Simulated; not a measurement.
# How the atoms sit in Mg₂Ge

Mg₂Ge (space group Fm3̄m, No. 225), a = 6.364 Å. Cell and atoms were relaxed with PBEsol.

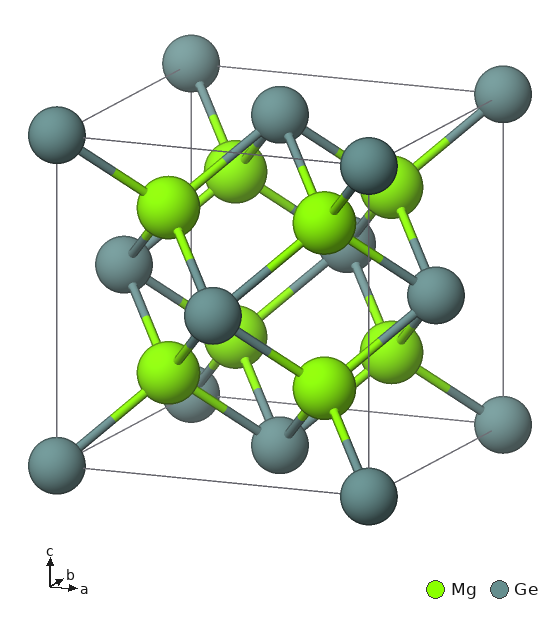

The picture shows more atoms than one cell owns: a corner is shared by eight cells, an edge by four and a face by two. That gives:

| element | place | drawn | share of each | atoms |
| --- | --- | --- | --- | --- |
| Mg | inside | 8 | 1 | 8 |
| Ge | at a corner | 8 | 1/8 | 1 |
| Ge | on a face | 6 | 1/2 | 3 |

So the cell holds 8 Mg and 4 Ge, which is four formula units of Mg₂Ge.

Its volume is 257.73 Å³ and the atoms in it weigh 484.96 u, so the density is 484.96 × 1.6605 / 257.73 = 3.12 g/cm³.

Measured cost: 2 s on 4 threads of AMD EPYC 9R14 (Zen 4), shared host (cell relaxation, PBEsol, Mg2Ge, 3 atoms, k-mesh 12×12×12, cutoff 420 eV).
